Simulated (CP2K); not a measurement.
# C2H6O (ethanol): GFN1-xTB

What is the vertical ionisation energy of C2H6O (ethanol) at GFN1-xTB? 

Program for the calculation: CP2K 2026.2.

6 further runs of the same task are left out: 3 that didn't finish, 3 set aside as unsound or not needed.

**Experimental background.**

The OH-stretch overtones were measured at 298 K on vapour in nitrogen at 654 torr, by broadband cavity-enhanced absorption at 1 nm resolution. The fifth overtone (6←0) has two bands, centred at 512.49 and 516.80 nm, and the sixth (7←0) has two at 450.88 and 454.84 nm [3]. The pairs may reflect the trans and gauche conformers. Anharmonicity places these levels roughly 15 to 20 % below the same multiples of the harmonic OH frequency.

In the binding-energy spectrum from electron momentum spectroscopy, the first ionisation band of the gas lies at 10.7 eV and is assigned to the highest occupied orbitals of both conformers [4]. At a resolution of about 1.2 eV it is a value for the conformer mixture, and cannot test the small difference between the two forms.

The lower modes come from ices, so they include a matrix shift of either sign. For ethanol diluted in CO ice at 15 K, infrared transmission gives the CC stretch at 884.7 cm⁻¹, the CH₃ rock at 1084.8 cm⁻¹ and a CH₃ symmetric deformation peak at 1372.1 cm⁻¹ [1].

A band at 1030 cm⁻¹, seen by reflection–absorption infrared spectroscopy at 10 K, is assigned to ν₁₁ of CH₃CH₂¹⁸OH formed in an ice of C₂H₂, ¹⁸O₂ and H [2]. It should be compared only with a calculation for the ¹⁸O species.

Most doubtful is a second peak in CO ice, at 1396.2 cm⁻¹, also tabulated as CH₃ symmetric deformation [1]; CH₂ wagging falls in the same region and may contribute.

Sources

[1] "Infrared spectra of complex organic molecules in astronomically relevant ice matrices. I. Acetaldehyde, ethanol, and dimethyl ether" (2017, arXiv:1712.04796)
[2] "Formation of complex molecules in translucent clouds: Acetaldehyde, vinyl alcohol, ketene, and ethanol via nonenergetic processing of C2H2 ice" (2020, arXiv:2002.06971)
[3] "Absorption cross-sections for the 5th and 6th vibrational overtones in a series of short chained alcohols using incoherent broadband cavity enhanced-absorption spectroscopy (IBBCEAS)" (2024, arXiv:2411.12695)
[4] "Hyperconjugative Effect on the Electronic Wavefunctions of Ethanol" (2008, arXiv:0808.4072)

The runs below aren't set against these values.

### Step 1. Starting point

C2H6O: 9 atoms, total charge 0, spin state singlet. SMILES: `CCO`. The shape is that of a PBE0-D4/def2-TZVP optimisation. This is one conformer, not always the lowest.

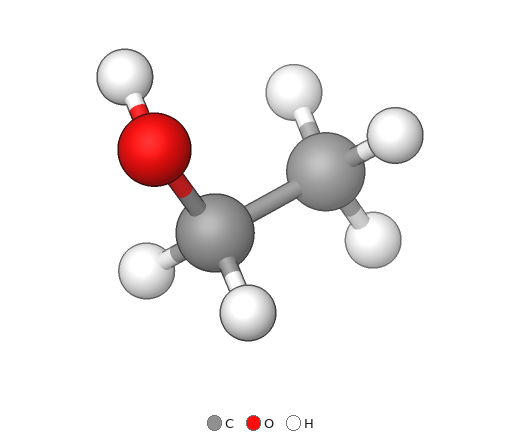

The structure, seen from a chosen angle (carbon grey, oxygen red, hydrogen white).

### Step 2. The energy at GFN1-xTB

Contents of job.inp:

```
&FORCE_EVAL
  METHOD QUICKSTEP
  &DFT
    &QS
      METHOD XTB
      EPS_DEFAULT 1.0E-10
      &XTB
        GFN_TYPE 1
        CHECK_ATOMIC_CHARGES F
      &END XTB
    &END QS
    &POISSON
      PERIODIC NONE
      POISSON_SOLVER ANALYTIC
    &END POISSON
    &SCF
      SCF_GUESS ATOMIC
      EPS_SCF 1.0E-07
      MAX_SCF 100
      ADDED_MOS 8
      &DIAGONALIZATION
        ALGORITHM STANDARD
      &END DIAGONALIZATION
      &MIXING
        METHOD BROYDEN_MIXING
        ALPHA 0.3
        NBUFFER 8
      &END MIXING
    &END SCF
    &PRINT
      &MOMENTS
        PERIODIC F
        REFERENCE COM
        MAX_MOMENT 1
      &END MOMENTS
      &MO ON
        ENERGIES T
        OCCUPATION_NUMBERS T
        NDIGITS 6
        &EACH
          QS_SCF 0
        &END EACH
        ADD_LAST NUMERIC
      &END MO
      &HIRSHFELD OFF
      &END HIRSHFELD
    &END PRINT
  &END DFT
  &SUBSYS
    &CELL
      ABC 18.4 18.8 19.1
      PERIODIC NONE
    &END CELL
    &COORD
      C     -0.536400     0.571600    -0.468400
      C      0.307400    -0.600000    -0.015300
      O      1.205500    -0.261400     1.021600
      H     -1.182000     0.285400    -1.302900
      H      0.097600     1.400900    -0.789000
      H     -1.181600     0.928100     0.340800
      H      0.932300    -0.956600    -0.837500
      H     -0.337800    -1.437600     0.285600
      H      0.695000     0.069600     1.765000
    &END COORD
    &TOPOLOGY
      &CENTER_COORDINATES
      &END CENTER_COORDINATES
    &END TOPOLOGY
  &END SUBSYS
&END FORCE_EVAL
&GLOBAL
  PROJECT_NAME job
  RUN_TYPE ENERGY
  PRINT_LEVEL MEDIUM
&END GLOBAL
```

Command:

```
$ OMP_NUM_THREADS=1 cp2k.psmp -i job.inp > job.out 2>&1
```

Log:

```text
CP2K| version string:                                       CP2K version 2026.2
[...]
 GLOBAL| Method name                                                        CP2K
[...]
 GLOBAL| Run type                                                         ENERGY
[...]
                             - Atoms:                                          9
[...]
                             - Spherical basis functions:                     24
[...]
 Number of electrons:                                                         20
[...]
     1 NoMix/Diag. 0.30E+00    0.0     0.46501815       -12.0886776901 -1.21E+01
[...]
    31 Broy./Diag. 0.30E+00    0.0     0.00000001       -12.1626084438 -1.25E-07
  *** SCF run converged in    31 steps ***
[...]
 TB_DIPOLE| Moment [Debye]         -1.75972717       0.18767189      -0.11190533
 TB_DIPOLE| Derivative [a.u.]       0.00000000       0.00000000       0.00000000
[...]
 ENERGY| Total FORCE_EVAL ( QS ) energy [hartree]            -12.162608443828143
[...]
```

Run time: 0.26 s. Hardware: 1 thread of Arm Neoverse V2, shared host.

### Step 3. The doublet cation at the same level

Contents of job.inp:

```
&GLOBAL
  PROJECT_NAME job
  RUN_TYPE ENERGY
  PRINT_LEVEL MEDIUM
&END
&FORCE_EVAL
  METHOD Quickstep
  &DFT
    CHARGE 1
    MULTIPLICITY 2
    UKS T
    &QS
      METHOD XTB
      EPS_DEFAULT 1.0E-10
      &XTB
        GFN_TYPE 1
        CHECK_ATOMIC_CHARGES F
      &END
    &END
    &POISSON
      PERIODIC NONE
      POISSON_SOLVER ANALYTIC
    &END
    &SCF
      SCF_GUESS ATOMIC
      EPS_SCF 1.0E-07
      MAX_SCF 100
      ADDED_MOS 8
      &DIAGONALIZATION
        ALGORITHM STANDARD
      &END
      &MIXING
        METHOD BROYDEN_MIXING
        ALPHA 0.3
        NBUFFER 8
      &END
    &END
    &PRINT
      &MOMENTS
        PERIODIC F
        REFERENCE COM
        MAX_MOMENT 1
      &END
      &MO ON
        ENERGIES T
        OCCUPATION_NUMBERS T
        NDIGITS 6
        &EACH
          QS_SCF 0
        &END
        ADD_LAST NUMERIC
      &END
      &HIRSHFELD OFF
      &END
    &END
  &END
  &SUBSYS
    &CELL
      ABC [angstrom] 18.4 18.8 19.1
      PERIODIC NONE
    &END
    &COORD
      C     -0.536400     0.571600    -0.468400
      C      0.307400    -0.600000    -0.015300
      O      1.205500    -0.261400     1.021600
      H     -1.182000     0.285400    -1.302900
      H      0.097600     1.400900    -0.789000
      H     -1.181600     0.928100     0.340800
      H      0.932300    -0.956600    -0.837500
      H     -0.337800    -1.437600     0.285600
      H      0.695000     0.069600     1.765000
    &END
    &TOPOLOGY
      &CENTER_COORDINATES
      &END
    &END
  &END
&END
```

Command:

```
$ OMP_NUM_THREADS=1 cp2k.psmp -i job.inp -o job.out
```

Log:

```text
CP2K| version string:                                       CP2K version 2026.2
[...]
 GLOBAL| Method name                                                        CP2K
[...]
 GLOBAL| Run type                                                         ENERGY
[...]
                             - Atoms:                                          9
[...]
                             - Spherical basis functions:                     24
[...]
 Number of electrons:                                                         10
[...]
     1 NoMix/Diag. 0.30E+00    0.0     0.84947811       -11.4331382078 -1.14E+01
[...]
    37 Broy./Diag. 0.30E+00    0.0     0.00000010       -11.5644268725  5.52E-08
  *** SCF run converged in    37 steps ***
[...]
 TB_DIPOLE| Moment [Debye]         -2.93212850      -0.08095230      -0.80726921
 TB_DIPOLE| Derivative [a.u.]       0.00000000       0.00000000       0.00000000
[...]
 ENERGY| Total FORCE_EVAL ( QS ) energy [hartree]            -11.564426872508987
[...]
```

It took 0.3 s on 1 thread of Arm Neoverse V2, shared host.

### Step 4. What came out

At GFN1-xTB:

| quantity | value |
| --- | --- |
| singlet C2H6O: total energy | -12.16261 Eh |
| singlet C2H6O: dipole moment (from atomic charges alone) | 1.77 D |
| singlet C2H6O: HOMO energy | -12.43 eV |
| singlet C2H6O: LUMO energy | -3.58 eV |
| singlet C2H6O: HOMO–LUMO gap | 8.85 eV |
| singlet C2H6O: dispersion energy | -4.66 kJ/mol |
| doublet cation: total energy | -11.56443 Eh |
| doublet cation: HOMO energy (highest over α and β) | -19.97 eV |
| doublet cation: LUMO energy (lowest over α and β) | -19.97 eV |
| doublet cation: dispersion energy | -4.66 kJ/mol |
| vertical ionisation energy (to the doublet cation) | 16.277 eV |

In words: The vertical ionisation energy comes to 16.28 eV (1571 kJ/mol). xTB total energies overstate such differences by several eV unless an empirical shift is taken off; none is applied here. The dipole (singlet C2H6O) comes from point charges on the atoms alone, without atomic dipoles, so it is partial.
